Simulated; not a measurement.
# Charge state +1 of Tl_Al in Al2O3 (R-3c), part 2 of 2

How does the lattice of Al2O3 (R-3c) respond to Tl_Al at charge +1, and which states lie at the filling edge? The model is a cell of 80 host atoms with 1 Al taken out and 1 Tl put in.

Plane-wave PAW DFT, PBEsol; relaxation and single points of a defect supercell at fixed charge in a uniform background.

So far: Set-up; Relaxing the atoms, PBEsol.

**2. Relaxing the atoms, PBEsol (continued)**

Level of this step: plane-wave PAW DFT, PBEsol; relaxation of all atoms of a defect supercell at fixed charge in a uniform background; PAW set soft_1.

Step by step:

```csv
step,energy less that of the first step (eV),largest force component (eV/Å)
1,0.0000,8.6275
2,-5.4509,2.4386
3,-6.6250,0.5493
4,-6.7642,0.1519
5,-6.7705,0.0336
6,-6.7709,0.0062
```

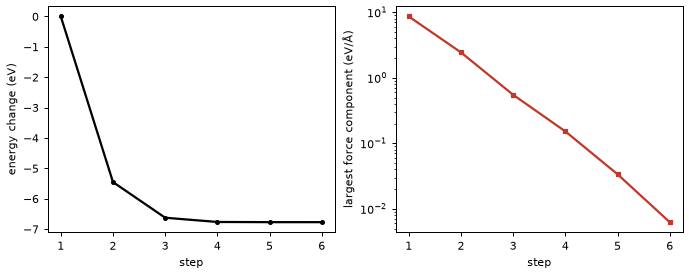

Energy and largest force along the relaxation.

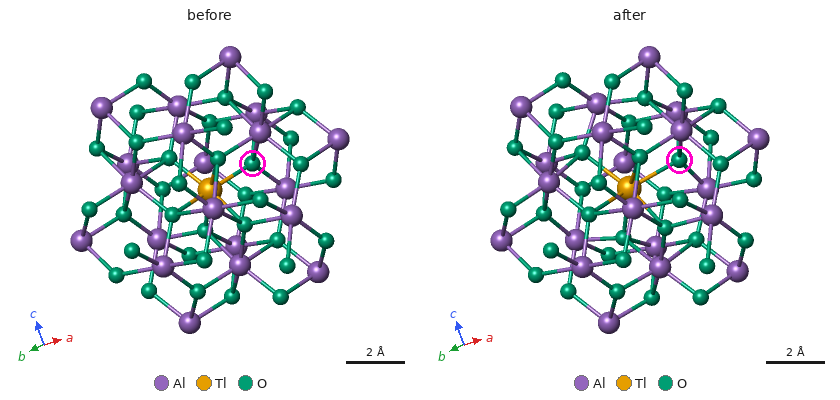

Before and after: the atoms that start within 5 Å of the centre. O49, which moves most, is ringed if it is among them.

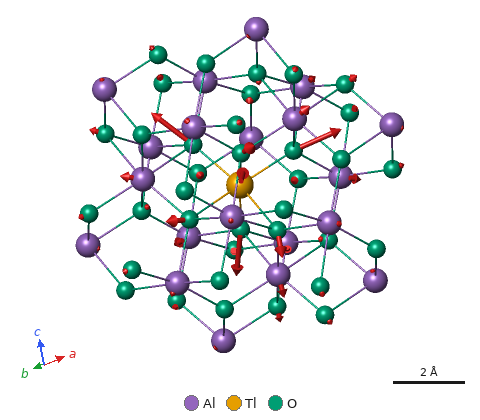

Displacements in the relaxation from the typed sites near the centre, exaggerated, the mean shift taken out; the longest in the cell stands for 0.28 Å.

The atoms that moved most (Å, from the sites as typed, ahead of the random displacement, the mean shift of all atoms taken out):

```csv
atom,dx,dy,dz,length
O49,0.283,-0.002,0.035,0.285
O26,-0.140,0.245,0.035,0.285
O20,-0.143,-0.244,0.035,0.284
Tl2,0.000,0.000,0.209,0.209
O25,-0.086,-0.064,-0.105,0.150
O18,0.099,-0.043,-0.104,0.150
O47,-0.012,0.107,-0.105,0.150
Al53,0.078,-0.032,-0.025,0.088
```

The largest force component ends at 0.0062 eV/Å, within the tolerance of 0.02 eV/Å. The energy fell by 6.77 eV, counted from the randomly displaced start.

Neighbours of Tl2 at the end:

```csv
atom,distance (Å)
O20,2.054
O26,2.054
O49,2.054
O47,2.256
O18,2.256
O25,2.257
Al1,2.886
Al33,2.929
Al63,2.929
Al53,2.929
```

**3. Single point on the relaxed structure**

Defect states can disperse in a cell of this size, so the energy is taken again at a 2×2×2 shifted mesh, on the relaxed structure. This run also reports how far each state near the gap is spread, and the spin density at the nuclei.

The sampling is now a 2×2×2 shifted mesh.

qp1_M1.point/input.yaml

```yaml
crystal:
  checkpoint: "../qp1_M1.relax.run"
  host: checkpoint
total_charge: 1
basis:
  ecutwfc: 420
  xc_grid: 2
hamiltonian:
  xc: pbesol
  pseudopotentials: { kind: paw, paw: { folder: soft_1 }, xc_functional: pbe }
kpoints:
  mp_grid: { grid: [2, 2, 2], shift: [0.5, 0.5, 0.5] }
magnetization:
  spin_polarized: true
  initial_magnetization: 1
  spin_locking: { lock_magnetization: hard }
scf:
  occupations: { method: fermi_dirac, width: 0.01 }
  max_iter: 100
output:
  forces: true
  eigenvalues: true
  charged_corrections:
    epsilon: [3.29, 3.29, 3.26]
    static_epsilon: [9.66, 9.66, 11.75]
    defect_position: [0.426023, 0.426023, 0.426023]
  eigenstates: { localisation: true }
  populations: true
  efg: {}
checkpoint:
  read: "../qp1_M1.relax.run"
  write: "../qp1_M1.point.run"
  compress: false
  write_wavefunctions: false
  write_every: 100000
```

Run with:

```console
> dft run input.yaml --threads 4 --pin off --max-ram 7536MiB --backend cpu --events-out ev --progress --plain --runs-dir out
```

Numbers of over 12 decimals in the logs are rounded to 6 here.

Output:

```text
[...]
crystal.checkpoint: the structure is that of <dir>, a `relax` run, at its step 6: its result, under pbesol at a charge of 1 e; 80 atoms read, 0 with a starting moment; crystal.structure_sha256 for this input is
Tl: output.efg is read without spin–orbit coupling, which moves field gradients at and beside such atoms by some per cent and up to a factor of two; PAW files take it under magnetization.noncollinear and magnetization.spin_orbit
[...]
Crystal: 80 atoms, lattice volume = 684.717 Å³
Basis set: ecut = 420 eV, 13355 PW (Γ), exchange–correlation on 144×144×144 points (8 copies of the dense FFT grid, shifted against one another)
Bands: 277, of which v1, the nominal top of the filled ones, is band 197 counted from 1 (196 counted from 0)
Symmetry: 1 space group operations
[...]
k-points: 4 of 8 (time reversal used)
[...]
Stability of the state it starts from, as read at its close in the collinear treatment: not read negative (Ritz values of 1 − χ₀K, real part plus size of imaginary part, from 1.0 to 1.2, by its mixing steps under no symmetry); [...]
Starting moments: Σ|m| = 1 μB on 80 of 80 sites; this step starts from the density that it was given
[...]
iter 1 solved again at ethr=1.45e-6 eV; its pass at ethr=3.10e-3 eV (dr2=5.69e-3 eV) is discarded
[...]
SCF iter  11: F=-54604.299166 eV  HF=-54604.299166 eV  |F-HF|=4.44e-10  |Δ(HF+E_count)|=   1.64e-9  Δρ=2.47e-7 (↑1.48e-7 ↓2.47e-7)  dr2=8.64e-10  dr2_m=5.05e-11  M=1.000 μB ∫|m|=1.091 μB  ethr=2.06e-12  ⟨swp⟩=2.0  Hψ=3820  notcnv=0
SCF 1 converged in 11 iterations: F = -54604.299166 eV  dr2 = 8.64e-10
[...]
SCF converged after 11 iterations
[...]
Magnetization: 1.0000 μB (197.0000 up, 196.0000 down)
Absolute magnetization: 1.0924 μB (∫|ρ↑−ρ↓|, with the PAW one-centre terms)
[...]
Per-site moments (μB) at R_I (Å): [(-0.000624673, 0.765245), (0.050638, 0.847176), (-9.231930759574576e-5, 0.767146), [... 77 left out ...]
Free energy (F): -54604.299166 eV
[...]
Internal energy: -54604.295923 eV  (E = F + TS)
E sigma→0 (E₀):  -54604.297545 eV
Entropy (-TS):   -0.003242 eV (-0.041 meV/atom)
Fermi energy:    8.050162 (↑ 10.134820, ↓ 8.050162) eV
[...]
--- Forces (eV/Å), atoms counted from 1 ---
  atom   1  Al     0.00483961    -0.00217849    -0.00507326
  atom   2  Tl     0.00005296     0.00044249     0.01151802
  [... 15 atoms left out ...]
  atom  18  O      0.02044689    -0.00357999     0.00792528
  [... 1 atom left out ...]
  atom  20  O     -0.05123321    -0.03994762    -0.00729322
  [... 4 atoms left out ...]
  atom  25  O     -0.01371709    -0.01800582     0.00812635
  atom  26  O     -0.00774456     0.06155127    -0.00803252
  [... 6 atoms left out ...]
  atom  33  Al     0.04033923     0.01496543     0.02392184
  [... 13 atoms left out ...]
  atom  47  O     -0.00731774     0.02060545     0.00626235
  [... 1 atom left out ...]
  atom  49  O      0.06076398    -0.02656676    -0.00907885
  [... 13 atoms left out ...]
  atom  63  Al    -0.00530570    -0.04400679     0.02365633
  [... 17 atoms left out ...]
  max |Σ_I F_I| component: 1.43e-5 eV/Å
--- PAW observables at the nuclei: V_zz in 10²¹ V/m², potentials from the cell's mean, atoms counted from 1 ---
  atom   1  Al V_zz =    +1.040524   η = 0.0016   by run symmetry: allowed
            electrostatic potential = -1231.978435 V   contact ρ = 10081.697733 e/Å³   contact ρ_s (e/Å³): all electrons -0.033461, valence -0.033843
  atom   2  Tl V_zz =   +19.861810   η = 0.0076   by run symmetry: allowed
[...]
atom  18  O  V_zz =    -3.660122   η = 0.7187   by run symmetry: allowed
[...]
atom  20  O  V_zz =    +6.118366   η = 0.7588   by run symmetry: allowed
[...]
atom  25  O  V_zz =    -3.627746   η = 0.7046   by run symmetry: allowed
[...]
atom  26  O  V_zz =    +6.141484   η = 0.7562   by run symmetry: allowed
[...]
atom  33  Al V_zz =    -0.762928   η = 0.2713   by run symmetry: allowed
[...]
atom  47  O  V_zz =    -3.633843   η = 0.7149   by run symmetry: allowed
[...]
atom  49  O  V_zz =    +6.083256   η = 0.7638   by run symmetry: allowed
[...]
atom  63  Al V_zz =    -0.761515   η = 0.2757   by run symmetry: allowed
[...]
F Makov-Payne    = n/a  (the rows are of the electrons' constant alone; dft place-levels tells what screens the charge)
[...]
--- Band table (eV; the first three rows and the last of 8) ---
[...]
[... further k-points left out ...]
--- Löwdin populations: 80 sites ---
  site symbol       q [e]    m [muB]
     0     Al      1.7415    -0.0040
     1     Tl     11.8896     0.0225
  [... 15 atoms left out ...]
    17      O      6.7013     0.1135
  [... 1 atom left out ...]
    19      O      6.6856     0.0871
  [... 4 atoms left out ...]
    24      O      6.7027     0.1105
    25      O      6.6852     0.0880
  [... 6 atoms left out ...]
    32     Al      1.7350    -0.0034
  [... 13 atoms left out ...]
    46      O      6.7021     0.1119
  [... 1 atom left out ...]
    48      O      6.6862     0.0857
  [... 13 atoms left out ...]
    62     Al      1.7350    -0.0034
  [... 17 atoms left out ...]
  spilling = 0.007584 (of n_electrons = 393.000000)
```

Wall time 2.7 min (4 threads of Arm Neoverse V1, shared host); peak memory 4.1 GiB; 10 min of CPU time.

Reading the cycles: dr2 is the Hartree energy of the density residual (eV), the measure of convergence; HF is the Harris–Foulkes estimate of the energy, which meets the free energy F at convergence.

Under PBEsol at a 2×2×2 shifted mesh the largest force component on this structure is 0.09 eV/Å.

From eigenstates.tsv, first k-point; energies on the run's zero. The participation number counts the atoms that a state is spread over, of 80; bands count from 0.

```csv
spin,band,energy (eV),occupation,participation,largest share on,share
down,190,7.575,1.00,37.3,O35,0.05
down,191,7.579,1.00,46.6,O6,0.04
down,192,7.615,1.00,45.5,O79,0.04
down,193,7.740,1.00,42.5,O40,0.05
down,194,7.764,1.00,48.5,O15,0.03
down,195,8.036,0.81,17.7,O25,0.09
down,196,8.107,0.00,17.4,O18,0.10
down,197,12.464,0.00,6.7,Tl2,0.32
down,198,14.510,0.00,74.5,Tl2,0.04
down,199,15.677,0.00,67.3,Tl2,0.04
down,200,16.510,0.00,40.1,Tl2,0.10
up,191,7.555,1.00,36.0,O39,0.05
up,192,7.581,1.00,35.3,O35,0.07
up,193,7.686,1.00,38.9,O40,0.05
up,194,7.731,1.00,45.4,O59,0.03
up,195,7.867,1.00,27.2,O26,0.06
up,196,7.924,1.00,21.4,O25,0.08
up,197,12.344,0.00,6.4,Tl2,0.33
up,198,14.491,0.00,75.2,Tl2,0.03
up,199,15.661,0.00,66.4,Tl2,0.04
up,200,16.487,0.00,39.4,Tl2,0.10
up,201,16.608,0.00,31.0,Tl2,0.09
```

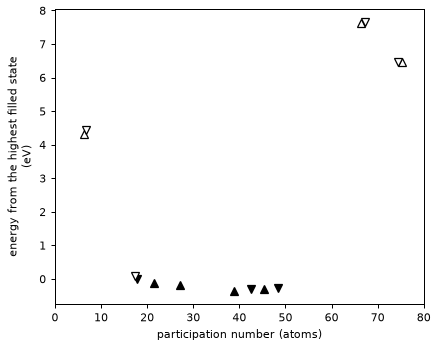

States next to the filling edge at the first k-point: energy against spread. Filled marks are occupied, open marks empty; triangles up and down are the spins.

Löwdin populations of the atoms near the centre, and their excess over far atoms of the same element, which can also hold differences between inequivalent host sites (the log counts sites from 0):

```csv
atom,distance from the centre (Å),electrons,excess
Tl2,0.21,11.890,-
O25,2.10,6.703,-0.064
O47,2.11,6.702,-0.065
O18,2.11,6.701,-0.065
O26,2.13,6.685,-0.081
O20,2.13,6.686,-0.081
O49,2.14,6.686,-0.081
Al1,2.68,1.741,0.007
```

The largest moments in the atoms' spheres: O18 0.09, O47 0.09, O25 0.09, O26 0.07, O20 0.07, O49 0.07 μB.

Contact couplings A = (2/3) μ0 ge μB gN μN ρs / (2S h), for each element's most abundant magnetic isotope:

```csv
atom,isotope,distance from the centre (Å),contact spin density (e/Å³),A (MHz)
Tl2,205Tl,0.21,-7.04,-2735.3
Al71,27Al,5.76,-0.0439,-7.6
Al63,27Al,2.88,-0.0338,-5.8
Al53,27Al,2.89,-0.0337,-5.8
Al1,27Al,2.68,-0.0335,-5.8
Al33,27Al,2.88,-0.0335,-5.8
O18,17O,2.11,0.0624,-5.6
O47,17O,2.11,0.0612,-5.5
O25,17O,2.10,0.0600,-5.4
Al14,27Al,3.54,-0.0259,-4.5
```

From the caveats of place-levels on the PBEsol run of this state at a 2×2×2 shifted mesh, each cut to its opening words:

- charge +1 (1 μB): it parts from the run at its places by a charge that spreads by about 1.9 Å along one vector (1.4 Å or more is wide), by its potential at epsilon [3.29, 3.29, [...]
- charge +1 (1 μB): its alignment with the host at atomic sites is doubtful: the mean over the far sites moves by -0.0596 eV from their farther parts to their nearer, more than [...]
- charge +1 (1 μB): its displacements don't fall off away from the defect: farther atoms stand 0.013 Å off the host's places

**4. Summary of results**

```
charge                                                                 : +1
total moment                                                           : 1.00 μB, locked in the input
energy gained in the first finished relaxation of this state as set up : 6.77 eV, from the randomly displaced start
largest displacement from the ideal sites                              : 0.28 Å
neighbours of Tl2                                                      : O 2.05, O 2.05, O 2.05, O 2.26, O 2.26, O 2.26 Å
correction by place-levels, image charge and alignment (PBEsol)        : 0.52 eV
move of Tl2 off its site                                               : 0.21 Å
states at the filling edge                                             : filled in part
largest moment in an atom's sphere                                     : 0.09 μB on O18; 2 others come within a tenth of that
```

In words: At charge +1 the cell relaxes by 6.77 eV from its start (a figure that depends in part on that start) in its first finished relaxation; after the last one (PBEsol) atoms stand up to 0.28 Å from the ideal sites. place-levels (PBEsol) holds charge +1 at 1 μB (lowest) and 3 μB (3.79 eV over the lowest), and puts (+1/0) at 0.09 eV above the valence top, with a gap of 6.04 eV. The energy fell by 6.771 eV from the randomly displaced start; against the sites as typed, O49 ends farthest off, by 0.28 Å, once the mean shift is taken out. Against a neutral run at the same places, place-levels reads the difference in charge as wide (1.91 Å where it is widest against the cell, wide from 1.36 Å); the carrier so read can be that of either run. Under PBEsol at a 2×2×2 shifted mesh, some levels at the filling edge are filled in part, under a smearing of 0.01 eV. Limits: PBEsol makes the gap too small and tends to spread out bound carriers; spin–orbit coupling, which can matter with heavy atoms, is left out.

[Logs are printed without paths, hosts, clocks, repeated set-up lines and the standing remarks that a program may print on its own settings, such as how far it seeks lower states.]

[Hosts, paths, dates, database ids (printed as entryN), source tags and the programs' standing remarks are cut or masked in the printed files.]

[A defect's name tells the site on which it was built; relaxed atoms can leave that site.]

[For some hosts the program warned that the k-mesh of the response run may be too coarse for force constants and the static dielectric constant; such warnings are not shown here.]
